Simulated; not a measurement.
# Sn on the N site in AlGaN₂: how the atoms around it move

Sn on the N site in AlGaN₂, a crystal with space group P3m1: charge state −1, in a supercell of 32 atoms. The atoms were relaxed with PBEsol.

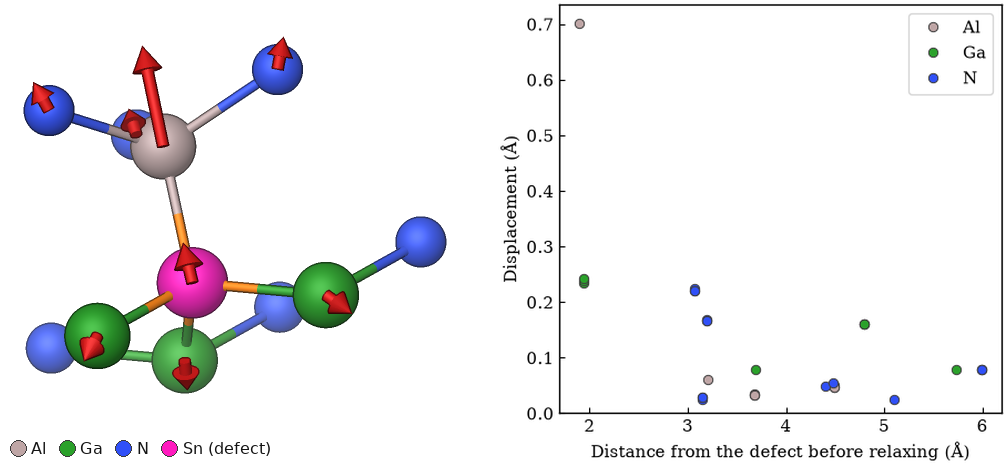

Left: the surroundings of the defect before relaxing, with arrows 2 times as long as the displacements. Right: how far each other atom moves.

The nearest neighbours of the Sn atom are one Al and three Ga. Their distance from it grows from 1.92 to 2.29 Å on average. Sn itself leaves the site's centre by 0.28 Å. The largest displacement of another atom is 0.70 Å; beyond 3.1 Å, half the shortest distance between a defect and its periodic image, no atom moves by more than 0.17 Å.

The run (relaxation of atoms, PBEsol, Al8Ga8SnN15, 32 atoms, charge -1, k-mesh 2×2×2, cutoff 420 eV) took 31 s on 4 threads of Intel Xeon Platinum 8375C at 2.90GHz (Ice Lake), shared host.
